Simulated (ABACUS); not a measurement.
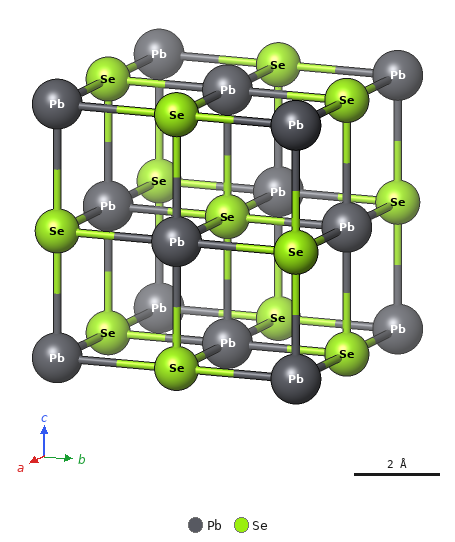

Fig. 1: The structure (ball-and-stick view of the cell 4 times as large as that of the calculation, set on its symmetry axes, seen slightly off an axis). Near neighbours in the crystal (not all of them lie inside the picture): Pb has 6 Se at 3.06 Å; Se has 6 Pb at 3.06 Å.

Band-structure run, with input and output: PbSe (part 1 of 2)

PbSe (2 atoms in the cell), computed with Kohn-Sham DFT of a periodic cell, PBE, spin-orbit coupling, PseudoDojo NC FR 0.4 PBE stringent, no spin polarisation (ABACUS 3.10.1).

The structure derives from an entry of the Crystallography Open Database. It belongs to a series of runs on one base structure; here: bands on the converged density.

Input file:
```
INPUT_PARAMETERS
suffix              PbSe
calculation         nscf
basis_type          lcao
pseudo_dir          ./
orbital_dir         ./
symmetry            -1
dft_functional      pbe
ecutwfc             105.0
pseudo_rcut         10
nspin               4
nbands              68
ks_solver           scalapack_gvx
smearing_method     fd
smearing_sigma      0.00367493
scf_thr             1e-07
scf_nmax            100
mixing_type         broyden
mixing_beta         0.4
noncolin            0
lspinorb            1
init_chg            file
out_band            1
```

File STRU:
```
ATOMIC_SPECIES
Pb 207.2000 Pb.upf
Se 78.9710 Se.upf

NUMERICAL_ORBITAL
Pb_confined-atom_8au_3s3p2d.orb
Se_confined-atom_7au_3s3p2d.orb

LATTICE_CONSTANT
1.8897261246

LATTICE_VECTORS
0.0000000000 3.0606500000 3.0606500000
3.0606500000 0.0000000000 3.0606500000
3.0606500000 3.0606500000 0.0000000000

ATOMIC_POSITIONS
Direct

Pb
0.0
1
0.0000000000 0.0000000000 0.0000000000 1 1 1

Se
0.0
1
0.5000000000 0.5000000000 0.5000000000 1 1 1
```

File KPT:
```
K_POINTS
12
Line
0.00000000 0.00000000 0.00000000 10 // G
0.50000000 0.00000000 0.50000000 10 // X
0.50000000 0.25000000 0.75000000 10 // W
0.37500000 0.37500000 0.75000000 10 // K
0.00000000 0.00000000 0.00000000 10 // G
0.50000000 0.50000000 0.50000000 10 // L
0.62500000 0.25000000 0.62500000 10 // U
0.50000000 0.25000000 0.75000000 10 // W
0.50000000 0.50000000 0.50000000 10 // L
0.37500000 0.37500000 0.75000000 1 // K
0.62500000 0.25000000 0.62500000 10 // U
0.50000000 0.00000000 0.50000000 1 // X
```

Machine: 4 threads of Intel Xeon (Sapphire Rapids), 16 GiB of memory available, shared host.

Run as:
```bash
OMP_NUM_THREADS=1 mpirun -np 4 abacus > log
```

Log:
```
ABACUS v3.10.1

               Atomic-orbital Based Ab-initio Computation at UStc

 ------------------------------------------------------------------------------------

 READING GENERAL INFORMATION
                           global_out_dir = OUT.PbSe/
                           global_in_card = INPUT
                               pseudo_dir = ./
                              orbital_dir = ./
                                    DSIZE = 4
                                    GSIZE = 1

 READING UNITCELL INFORMATION
                                    ntype = 2
                  lattice constant (Bohr) = 1.88973
              lattice constant (Angstrom) = 1

 READING ATOM TYPE 1
                               atom label = Pb
                      L=0, number of zeta = 3
                      L=1, number of zeta = 3
                      L=2, number of zeta = 2
             number of atom for this type = 1
               magnetization of element 1 = [ 0, 0, 0 ]

 READING ATOM TYPE 2
                               atom label = Se
                      L=0, number of zeta = 3
                      L=1, number of zeta = 3
                      L=2, number of zeta = 2
             number of atom for this type = 1
               magnetization of element 2 = [ 0, 0, 0 ]

                        TOTAL ATOM NUMBER = 2
DIRECT COORDINATES
    atom                   x                   y                   z     mag                  vx                  vy                  vz
taud_Pb1            0.0000000000        0.0000000000        0.0000000000  0.0000        0.0000000000        0.0000000000        0.0000000000
taud_Se1            0.5000000000        0.5000000000        0.5000000000  0.0000        0.0000000000        0.0000000000        0.0000000000

                          Volume (Bohr^3) = 386.961
                             Volume (A^3) = 57.3417

 Lattice vectors: (Cartesian coordinate: in unit of a_0)
                   +0            +3.06065            +3.06065
             +3.06065                  +0            +3.06065
             +3.06065            +3.06065                  +0
 Reciprocal vectors: (Cartesian coordinate: in unit of 2 pi/a_0)
            -0.163364           +0.163364           +0.163364
            +0.163364           -0.163364           +0.163364
            +0.163364           +0.163364           -0.163364
 The esolver type has been set to : ksdft_lcao

                PAO radial cut off (Bohr) = 10

 Read in pseudopotential file is Pb.upf
                     pseudopotential type = NC
          exchange-correlation functional = PBE
                 nonlocal core correction = 1
                        valence electrons = 22
                                     lmax = 2
                           number of zeta = 8
                     number of projectors = 10
                           L of projector = 0
                           L of projector = 0
                           L of projector = 1
                           L of projector = 1
                           L of projector = 1
                           L of projector = 1
                           L of projector = 2
                           L of projector = 2
                           L of projector = 2
                           L of projector = 2
                PAO radial cut off (Bohr) = 10

 Read in pseudopotential file is Se.upf
                     pseudopotential type = NC
          exchange-correlation functional = PBE
                 nonlocal core correction = 1
                        valence electrons = 24
                                     lmax = 2
                           number of zeta = 8
                     number of projectors = 10
                           L of projector = 0
                           L of projector = 0
                           L of projector = 1
                           L of projector = 1
                           L of projector = 1
                           L of projector = 1
                           L of projector = 2
                           L of projector = 2
                           L of projector = 2
                           L of projector = 2
     initial pseudo atomic orbital number = 52

 SETUP THE ELECTRONS NUMBER
            electron number of element Pb = 22
      total electron number of element Pb = 22
            electron number of element Se = 24
      total electron number of element Se = 24
            AUTOSET number of electrons:  = 46
                           occupied bands = 46
                                   NLOCAL = 88
                                   NBANDS = 68
                                   NBANDS = 68
                                   NLOCAL = 88

%%%%%%%%%%%%%%%%%%%%%%%%%%%%%%%%%%%%%%%%%%%%%%%%%%%%%%%%%%%%%%%%%%%%%%%%%%%%%%%%%%%%%%%%%%%%%%%%%%%%%%%%%%
 Warning: the number of valence electrons in pseudopotential > 4 for Pb: [Xe] 4f14 5d10 6s2 6p2
 Warning: the number of valence electrons in pseudopotential > 6 for Se: [Ar] 3d10 4s2 4p4
 Pseudopotentials with additional electrons can yield (more) accurate outcomes, but may be less efficient.
 If you're confident that your chosen pseudopotential is appropriate, you can safely ignore this warning.
%%%%%%%%%%%%%%%%%%%%%%%%%%%%%%%%%%%%%%%%%%%%%%%%%%%%%%%%%%%%%%%%%%%%%%%%%%%%%%%%%%%%%%%%%%%%%%%%%%%%%%%%%%

 SETUP THE PLANE WAVE BASIS
 energy cutoff for charge/potential (unit:Ry) = 420
            fft grid for charge/potential = [ 54, 54, 54 ]
                        fft grid division = [ 2, 2, 2 ]
        big fft grid for charge/potential = [ 27, 27, 27 ]
                                     nbxx = 5103
                                     nrxx = 40824

 SETUP PLANE WAVES FOR CHARGE/POTENTIAL
                    number of plane waves = 56233
                         number of sticks = 1945

 PARALLEL PW FOR CHARGE/POTENTIAL
     PROC   COLUMNS(POT)             PW
        1            486          14058
        2            486          14059
        3            487          14059
        4            486          14057
 --------------- sum -------------------
        4           1945          56233
                            number of |g| = 476
                                  max |g| = 37.8967
                                  min |g| = 0

----------- Double Check Mixing Parameters Begin ------------
mixing_type: broyden
mixing_beta: 0.4
mixing_gg0: 1
mixing_gg0_min: 0.1
mixing_beta_mag: 1.6
mixing_gg0_mag: 0
mixing_ndim: 8
----------- Double Check Mixing Parameters End ------------

 SETUP K-POINTS
                                    nspin = 4
                                   nkstot = 102
K-POINTS DIRECT COORDINATES
 KPOINTS    DIRECT_X    DIRECT_Y    DIRECT_Z  WEIGHT
       1  0.00000000  0.00000000  0.00000000  1.0000
       2  0.05000000  0.00000000  0.05000000  1.0000
       3  0.10000000  0.00000000  0.10000000  1.0000
       4  0.15000000  0.00000000  0.15000000  1.0000
       5  0.20000000  0.00000000  0.20000000  1.0000
       6  0.25000000  0.00000000  0.25000000  1.0000
       7  0.30000000  0.00000000  0.30000000  1.0000
       8  0.35000000  0.00000000  0.35000000  1.0000
       9  0.40000000  0.00000000  0.40000000  1.0000
      10  0.45000000  0.00000000  0.45000000  1.0000
      11  0.50000000  0.00000000  0.50000000  1.0000
      12  0.50000000  0.02500000  0.52500000  1.0000
      13  0.50000000  0.05000000  0.55000000  1.0000
      14  0.50000000  0.07500000  0.57500000  1.0000
      15  0.50000000  0.10000000  0.60000000  1.0000
      16  0.50000000  0.12500000  0.62500000  1.0000
      17  0.50000000  0.15000000  0.65000000  1.0000
      18  0.50000000  0.17500000  0.67500000  1.0000
      19  0.50000000  0.20000000  0.70000000  1.0000
      20  0.50000000  0.22500000  0.72500000  1.0000
      21  0.50000000  0.25000000  0.75000000  1.0000
      22  0.48750000  0.26250000  0.75000000  1.0000
      23  0.47500000  0.27500000  0.75000000  1.0000
      24  0.46250000  0.28750000  0.75000000  1.0000
      25  0.45000000  0.30000000  0.75000000  1.0000
      26  0.43750000  0.31250000  0.75000000  1.0000
      27  0.42500000  0.32500000  0.75000000  1.0000
      28  0.41250000  0.33750000  0.75000000  1.0000
      29  0.40000000  0.35000000  0.75000000  1.0000
      30  0.38750000  0.36250000  0.75000000  1.0000
[... 72 further k points ...]

           k-point number in this process = 102
       minimum distributed K point number = 102

[... K-POINTS CARTESIAN COORDINATES: 102 rows ...]

[... K-POINTS DIRECT COORDINATES: 102 rows ...]

 SETUP PLANE WAVES FOR WAVE FUNCTIONS
     energy cutoff for wavefunc (unit:Ry) = 105
              fft grid for wave functions = [ 54, 54, 54 ]
                    number of plane waves = 8363
                         number of sticks = 547

 PARALLEL PW FOR WAVE FUNCTIONS
     PROC   COLUMNS(POT)             PW
        1            136           2090
        2            137           2091
        3            137           2091
        4            137           2091
 --------------- sum -------------------
        4            547           8363

 SET NONLOCAL PSEUDOPOTENTIAL PROJECTORS
 SET NONLOCAL PSEUDOPOTENTIAL PROJECTORS
 max number of nonlocal projetors among all species is 10

 -------------------------------------------
 NONSELF-CONSISTENT
 -------------------------------------------

 SETUP SEARCHING RADIUS FOR PROGRAM TO SEARCH ADJACENT ATOMS
                  longest orb rcut (Bohr) = 8
   longest nonlocal projector rcut (Bohr) = 1.66
                     search radius (Bohr) = 19.3
              searching radius is (Bohr)) = 19.3
         searching radius unit is (Bohr)) = 1.89
                         PeriodicBoundary = 1
                        Radius(unit:lat0) = 10.2
                                   glayer = [ 4, 4, 4 ]
                             glayer_minus = [ 3, 3, 3 ]

Find the coordinate range of the input atom(unit:lat0).
                                  min_tau = [ -18.4, -18.4, -18.4 ]
                                  max_tau = [ 21.4, 21.4, 21.4 ]
                                BoxNumber = [ 7, 7, 7 ]

 SETUP EXTENDED REAL SPACE GRID FOR GRID INTEGRATION
                          real space grid = [ 54, 54, 54 ]
                 big cell numbers in grid = [ 27, 27, 27 ]
             meshcell numbers in big cell = [ 2, 2, 2 ]
                        extended fft grid = [ 33, 33, 33 ]
                dimension of extened grid = [ 94, 94, 94 ]
                            UnitCellTotal = 125
              Atom number in sub-FFT-grid = 2
    Local orbitals number in sub-FFT-grid = 88
                                ParaV.nnr = 90024
                                 init_chg = file
 try to read charge from file
 Read in the charge density: OUT.PbSe//PbSe-CHARGE-DENSITY.restart

 LCAO ALGORITHM --------------- ION=   1  ELEC=   1--------------------------------
[... levels at 102 k points of this process ...]

total magnetism (Bohr mag/cell)	-4.25797e-14	-1.47697e-14	-3.17018e-14
       absolute magnetism (Bohr mag/cell) = 4.79222e-13

 Density error is 0.00000000000
----------------------------------------------------------
     Energy           Rydberg                 eV
----------------------------------------------------------
 E_KohnSham     -1096.2666055098     -14915.4723620511
 E_KS(sigma->0) -1096.2664923756     -14915.4708227821
 E_Harris       -1096.2666055098     -14915.4723620511
 E_band         -166.6835677531      -2267.8462844108
 E_one_elec     -849.6584808859      -11560.1966940724
 E_Hartree      398.6346298672       5423.7023863146
 E_xc           -125.6255079494      -1709.2227222558
 E_Ewald        -519.6170202734      -7069.7522534996
 E_entropy(-TS) -0.0002262683        -0.0030785379
 E_descf        0.0000000000         0.0000000000
 E_exx          0.0000000000         0.0000000000
 E_Fermi        0.8006664477         10.8936258856
----------------------------------------------------------

 charge density convergence is achieved
 final etot is -14915.472362 eV
 EFERMI = 10.893625886 eV

 STATE ENERGY(eV) AND OCCUPATIONS    NSPIN == 4
 1/102 kpoint (Cartesian) = 0.0000 0.0000 0.0000 (1745 pws)
       1       -196.668     0.00980392
       2       -196.668     0.00980392
       3       -140.127     0.00980392
       4       -140.127     0.00980392
       5       -134.262     0.00980392
       6       -134.262     0.00980392
       7       -134.262     0.00980392
       8       -134.262     0.00980392
       9       -128.647     0.00980392
      10       -128.647     0.00980392
      11       -85.7263     0.00980392
      12       -85.7263     0.00980392
      13       -64.3990     0.00980392
      14       -64.3990     0.00980392
      15       -64.3990     0.00980392
      16       -64.3990     0.00980392
      17       -36.9002     0.00980392
      18       -36.9002     0.00980392
      19       -36.9002     0.00980392
      20       -36.9002     0.00980392
      21       -36.0074     0.00980392
      22       -36.0074     0.00980392
      23       -36.0074     0.00980392
      24       -36.0074     0.00980392
      25       -36.0052     0.00980392
      26       -36.0052     0.00980392
      27       -7.48772     0.00980392
      28       -7.48772     0.00980392
      29       -7.48772     0.00980392
      30       -7.48772     0.00980392
      31       -4.94166     0.00980392
      32       -4.94166     0.00980392
      33       -4.94166     0.00980392
      34       -4.94166     0.00980392
      35       -4.94000     0.00980392
      36       -4.94000     0.00980392
      37       -2.71183     0.00980392
      38       -2.71183     0.00980392
      39        4.58925     0.00980392
      40        4.58925     0.00980392
      41        8.63249     0.00980392
      42        8.63249     0.00980392
      43        9.25014     0.00980392
      44        9.25014     0.00980392
      45        9.25014     0.00980392
      46        9.25014     0.00980392
      47        14.1547    4.63466e-31
      48        14.1547    4.63466e-31
      49        16.5384    9.15532e-52
      50        16.5384    9.15532e-52
      51        16.5384    9.15532e-52
      52        16.5384    9.15532e-52
      53        17.5367    1.94980e-60
      54        17.5367    1.94980e-60
      55        17.5367    1.94980e-60
      56        17.5367    1.94980e-60
      57        17.7013    7.25974e-62
      58        17.7013    7.25974e-62
```
